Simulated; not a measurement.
Run report: CH3FSSiZn, single-point calculation

The run: single-point calculation of CH3FSSiZn. Method and program: RKS SPW92/STO-3G.

The geometry comes from this level: PBE0-D4/def2-TZVP. Figures and captions count atoms from 1; the log counts them from 0 in places.

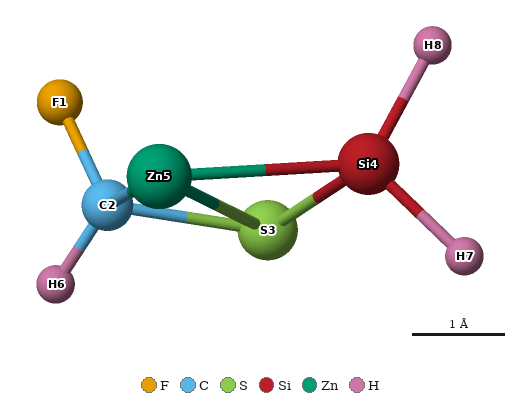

Fig. 1: The structure (ball-and-stick view, seen at a tilt; atoms are numbered from 1 in the order of the input). Sticks mark near contacts.

## Summary

```tsv
quantity	value
outcome	converged
total energy	−69923.1942 eV
largest force (length of the vector)	3.944 eV/Å
dipole moment	0.75 D
hardware	4 threads of AMD EPYC, 15 GiB of memory available, shared host
peak memory	0.1 GiB
```

## Input
```yaml
crystal:
  periodic: [false, false, false]
  atoms:
    - {symbol: F, position_ang: [0.186408, 0.713449, 2.330841]}
    - {symbol: C, position_ang: [0.518027, 1.047908, 1.035366]}
    - {symbol: S, position_ang: [1.104350, -0.400695, 0.091388]}
    - {symbol: Si, position_ang: [-0.628206, -0.937572, -1.135987]}
    - {symbol: Zn, position_ang: [-1.080428, 1.190209, -0.204425]}
    - {symbol: H, position_ang: [1.342846, 1.759935, 1.078186]}
    - {symbol: H, position_ang: [-0.146809, -1.186568, -2.522009]}
    - {symbol: H, position_ang: [-1.296188, -2.186675, -0.673359]}
basis:
  gaussian: {orbitals: STO-3G}
hamiltonian: {xc: {name: SPW92}}
scf: {lower_state_search: off}
output: {forces: true}
```

Launched with:
```bash
dft run in.yaml --threads 4 --pin off --events-out ev --progress --plain --max-ram 10444MiB
```

## Log
```
Functional definition: SPW92
  name "SPW92"
  cite "Dirac, Proc. Camb. Phil. Soc. 26, 376 (1930) doi:10.1017/S0305004100016108"
  cite "Slater, Phys. Rev. 81, 385 (1951) doi:10.1103/PhysRev.81.385"
  cite "Perdew & Wang, Phys. Rev. B 45, 13244 (1992) doi:10.1103/PhysRevB.45.13244"
  exchange = slater_x
  correlation = pw_c
these checks for a lower state are left out or cut short: stability, starts, cluster_reference, orbital_swaps, neighbouring_geometries, increment
541 factors; integrals over basis functions are off by at most 4.0e-4 eV
mean field evaluation 1: about -68916.8123 eV, gradient 3.5e2 eV
mean field evaluation 2: about -69544.4032 eV, gradient 1.3e2 eV
mean field evaluation 4: about -68670.2878 eV, gradient 2.8e2 eV
mean field evaluation 8: about -69616.0262 eV, gradient 2.2e2 eV
mean field evaluation 16: about -69923.1162 eV, gradient 2.3e0 eV
mean field evaluation 32: about -69923.1942 eV, gradient 1.9e-2 eV
mean field -69923.19419983 eV, -2569.6299912004 hartree, gradient 1.8e-6 eV, S^2 0.000000; 0 other end points of the search recorded, 0 dependent functions left out
the calculation of the forces begins
reference -69923.19421962 eV, -2569.6299919275 hartree; 39, 39 occupied and 10, 10 virtual orbitals, 541 factors
Total energy: -69923.19421962 eV, -2569.6299919275 hartree
Atom 0 at     0.186408     0.713449     2.330841 Å, force    -0.379920    -0.041197     0.881589 eV/Å
Atom 1 at     0.518027     1.047908     1.035366 Å, force    -3.583467    -0.115455    -1.643069 eV/Å
Atom 2 at     1.104350    -0.400695     0.091388 Å, force     0.773759    -1.093147    -1.079408 eV/Å
Atom 3 at    -0.628206    -0.937572    -1.135987 Å, force    -0.750045     1.389051     0.704478 eV/Å
Atom 4 at    -1.080428     1.190209    -0.204425 Å, force     2.935698    -1.728953     0.880483 eV/Å
Atom 5 at     1.342846     1.759935     1.078186 Å, force     0.692345     0.934186    -0.281929 eV/Å
Atom 6 at    -0.146809    -1.186568    -2.522009 Å, force    -0.113587     0.138373     0.715158 eV/Å
Atom 7 at    -1.296188    -2.186675    -0.673359 Å, force     0.425216     0.517143    -0.177302 eV/Å
Dipole moment:     0.050723    -0.106299    -0.102461 e Å
Checks for a lower state left out: stability, starts, cluster_reference, orbital_swaps, neighbouring_geometries, increment
```

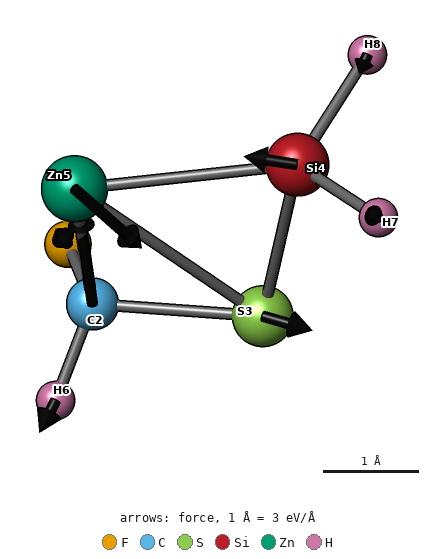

Fig. 2: Forces on the atoms as black arrows (ball-and-stick view, seen at a tilt; atoms are numbered from 1 in the order of the input). The largest act on C2 (3.94 eV/Å); Zn5 (3.52 eV/Å); Si4 (1.73 eV/Å); S3 (1.72 eV/Å), among others. The geometry is not a stationary point of this energy.

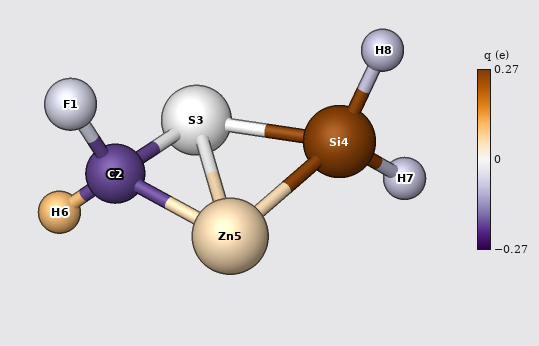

Fig. 3: Mulliken charges, as the colour of each atom (ball-and-stick view, seen at a tilt; atoms are numbered from 1 in the order of the input; Mulliken charges depend strongly on the basis). By element: F −0.05, C −0.19, S 0.00, Si +0.26, Zn +0.05 and H −0.08 to +0.09 e.

Time and hardware: the run behind this (8 atoms in its input) took 0.5 s of wall time on 4 threads of AMD EPYC 9R45. The machine was shared, and the program was a development build.
